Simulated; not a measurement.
# C₂H (doublet): trial inputs and their diagnosis at distance C1–C2 = 2.677 Å

1 input is run for C₂H (doublet) as typed; the log has to tell whether the result can be used and what must change.

Computed with an electronic-structure code, Gaussian basis. Level: the settings change from run to run.

31 further runs of the same task are left out: 5 for a known fault of the program, 22 that didn't finish, 4 set aside as unsound or not needed. Runs told in other sessions of the task aren't counted.

## 1. The system

The geometry derives from a PBE0/def2-TZVP stationary point (not a proven minimum). One bond is set to the value named and the two fragments are kept rigid.

3 atoms, charge 0, spin multiplicity 2.

Atoms are counted from 1 here; the program's logs count them from 0.

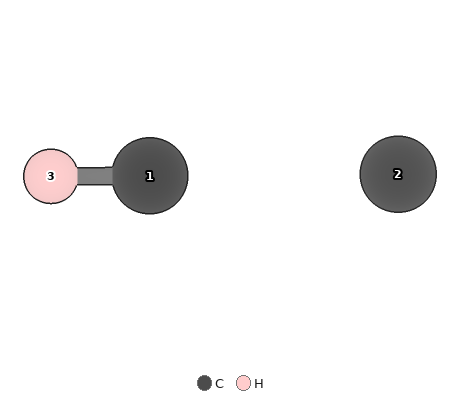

The structure; carbon dark grey, hydrogen pink; atoms are numbered from 1 in the order of the file.

Geometry (Å):

```xyz
3
C2H
C     0.0000    0.0000    0.5370
C     0.0000    0.0000   -2.1400
H     0.0000    0.0000    1.6030
```

## 2. Try 1

File in.yaml:

```yaml
crystal:
  periodic: [false, false, false]
  atoms:
    - {symbol: C, position_ang: [0.000000, 0.000000, 0.536994]}
    - {symbol: C, position_ang: [0.000000, 0.000000, -2.140006]}
    - {symbol: H, position_ang: [0.000000, 0.000000, 1.603011]}
basis:
  gaussian: {orbitals: aug-cc-pVTZ}
magnetization: {spin_polarized: false, initial_magnetization: 1}
correlation: {method: ccsdtq, electrons: all}
```

The run is started by

```sh
dft run in.yaml --threads 1 --pin off --events-out ev --progress --plain --max-ram 2393MiB
```

The log of the run:

```text
Functional definition: HF
  name "HF"
  cite "Fock, Z. Phys. 61, 126 (1930) doi:10.1007/BF01340294"
  parent pbe
  exchange = exact_x
  correlation = 0
1317 factors; integrals over basis functions are off by at most 1.7e-7 eV
mean field evaluation 1: about -2048.0026 eV, gradient 4.5e1 eV
mean field evaluation 2: about -2048.0030 eV, gradient 4.5e1 eV
mean field evaluation 4: about -2050.7275 eV, gradient 5.6e1 eV
mean field evaluation 8: about -2063.1173 eV, gradient 2.2e0 eV
mean field evaluation 16: about -2063.2255 eV, gradient 5.0e-6 eV
mean field evaluation 32: about -2065.0054 eV, gradient 2.6e-2 eV
mean field evaluation 64: about -2063.7819 eV, gradient 3.0e0 eV
mean field evaluation 96: about -2063.9581 eV, gradient 1.2e0 eV
mean field evaluation 128: about -2065.0038 eV, gradient 7.1e-2 eV
mean field evaluation 160: about -2064.8942 eV, gradient 4.1e-2 eV
mean field evaluation 192: about -2063.8698 eV, gradient 3.4e-6 eV
mean field evaluation 224: about -2064.8941 eV, gradient 9.7e-2 eV
mean field evaluation 256: about -2042.1988 eV, gradient 2.8e1 eV
mean field evaluation 288: about -2058.6740 eV, gradient 1.1e0 eV
mean field evaluation 320: about -2064.8942 eV, gradient 6.6e-4 eV
mean field evaluation 352: about -2058.7154 eV, gradient 1.3e-2 eV
mean field evaluation 384: about -2061.2568 eV, gradient 2.8e-3 eV
mean field evaluation 416: about -2059.1607 eV, gradient 1.9e1 eV
mean field evaluation 448: about -2061.4945 eV, gradient 5.7e0 eV
mean field evaluation 480: about -2048.4738 eV, gradient 6.4e1 eV
mean field evaluation 512: about -2064.8928 eV, gradient 4.0e-1 eV
mean field evaluation 544: about -2063.8698 eV, gradient 4.6e-3 eV
mean field evaluation 576: about -2045.3703 eV, gradient 5.8e1 eV
mean field evaluation 608: about -2064.9924 eV, gradient 8.2e-1 eV
mean field evaluation 640: about -2061.2568 eV, gradient 3.3e-3 eV
mean field evaluation 672: about -2058.3611 eV, gradient 5.8e0 eV
mean field evaluation 704: about -2059.7083 eV, gradient 1.3e1 eV
mean field evaluation 736: about -2058.7149 eV, gradient 1.2e-1 eV
mean field evaluation 768: about -2055.9214 eV, gradient 4.0e1 eV
mean field evaluation 800: about -2061.3422 eV, gradient 7.9e0 eV
mean field evaluation 832: about -2063.2255 eV, gradient 6.1e-4 eV
mean field evaluation 864: about -2061.0945 eV, gradient 7.6e0 eV
mean field evaluation 896: about -2061.3815 eV, gradient 2.0e-3 eV
mean field evaluation 928: about -2062.6037 eV, gradient 3.1e-2 eV
mean field evaluation 960: about -2060.5773 eV, gradient 4.9e0 eV
mean field evaluation 992: about -2055.6469 eV, gradient 1.5e1 eV
mean field evaluation 1024: about -2062.8020 eV, gradient 1.4e0 eV
mean field evaluation 1056: about -2065.0054 eV, gradient 6.2e-2 eV
mean field evaluation 1088: about -2061.3815 eV, gradient 1.0e-2 eV
mean field evaluation 1120: about -2061.2568 eV, gradient 2.0e-2 eV
mean field evaluation 1152: about -2049.0438 eV, gradient 3.2e1 eV
mean field evaluation 1184: about -2061.5077 eV, gradient 1.3e-4 eV
mean field evaluation 1216: about -2042.7210 eV, gradient 2.6e1 eV
mean field evaluation 1248: about -2051.9297 eV, gradient 1.9e1 eV
mean field evaluation 1280: about -2054.2260 eV, gradient 3.1e1 eV
mean field evaluation 1312: about -2058.3699 eV, gradient 4.6e0 eV
mean field evaluation 1344: about -2061.5077 eV, gradient 4.8e-3 eV
mean field evaluation 1376: about -2061.4732 eV, gradient 1.3e0 eV
mean field evaluation 1408: about -2063.8698 eV, gradient 4.6e-6 eV
mean field -2065.00545228 eV, -75.8875506602 hartree, gradient 9.6e-6 eV, S^2 0.750000; 19 other end points of the search recorded, 0 dependent functions left out
mean field evaluation 1440: about -2066.9163 eV, gradient 5.9e-1 eV
mean field evaluation 1472: about -2066.9163 eV, gradient 5.8e-1 eV
mean field evaluation 1504: about -2067.4584 eV, gradient 2.5e-6 eV
mean field evaluation 1536: about -2061.9991 eV, gradient 4.2e-3 eV
mean field evaluation 1568: about -2067.6445 eV, gradient 9.1e-2 eV
mean field evaluation 1600: about -2067.4779 eV, gradient 6.6e-1 eV
mean field evaluation 1632: about -2066.8428 eV, gradient 5.0e-1 eV
mean field evaluation 1664: about -2066.2063 eV, gradient 1.3e0 eV
mean field evaluation 1696: about -2066.8396 eV, gradient 1.4e-1 eV
mean field evaluation 1728: about -2066.9435 eV, gradient 7.1e-1 eV
mean field evaluation 1760: about -2061.9991 eV, gradient 5.5e-6 eV
mean field evaluation 1792: about -2063.2255 eV, gradient 8.2e-6 eV
determinant -2065.00545228 eV, -75.8875506602 hartree, with singles and doubles -2072.72282399 eV, -76.1711588398 hartree
determinant -2064.89420940 eV, -75.8834625598 hartree, with singles and doubles -2072.58383401 eV, -76.1660510521 hartree
determinant -2063.86980802 eV, -75.8458165035 hartree, with singles and doubles -2071.78410964 eV, -76.1366617237 hartree
determinant -2063.22547638 eV, -75.8221377524 hartree, with singles and doubles -2072.73823101 eV, -76.1717250372 hartree
determinant -2062.60371046 eV, -75.7992882764 hartree, with singles and doubles -2072.08180075 eV, -76.1476016701 hartree
determinant -2062.44395553 eV, -75.7934173910 hartree, with singles and doubles -2070.89792846 eV, -76.1040951659 hartree
Error: SIGTERM received: run cancelled behind 1814 evaluations of the mean field
```

It took 79 s on 1 thread of Arm Neoverse V1, shared host.

What is wrong: The run was cut at its time limit. The job is too large for the time given. Cure: a smaller basis or space, or a lower level; a longer limit helps only where the log shows it near its end.

## 3. Summary

```csv
try,level,ended,cause,time
1,CCSDTQ on ROHF/aug-cc-pVTZ,cut at its time limit,the job is too large for the time given,79 s
```

1 cut at its time limit.
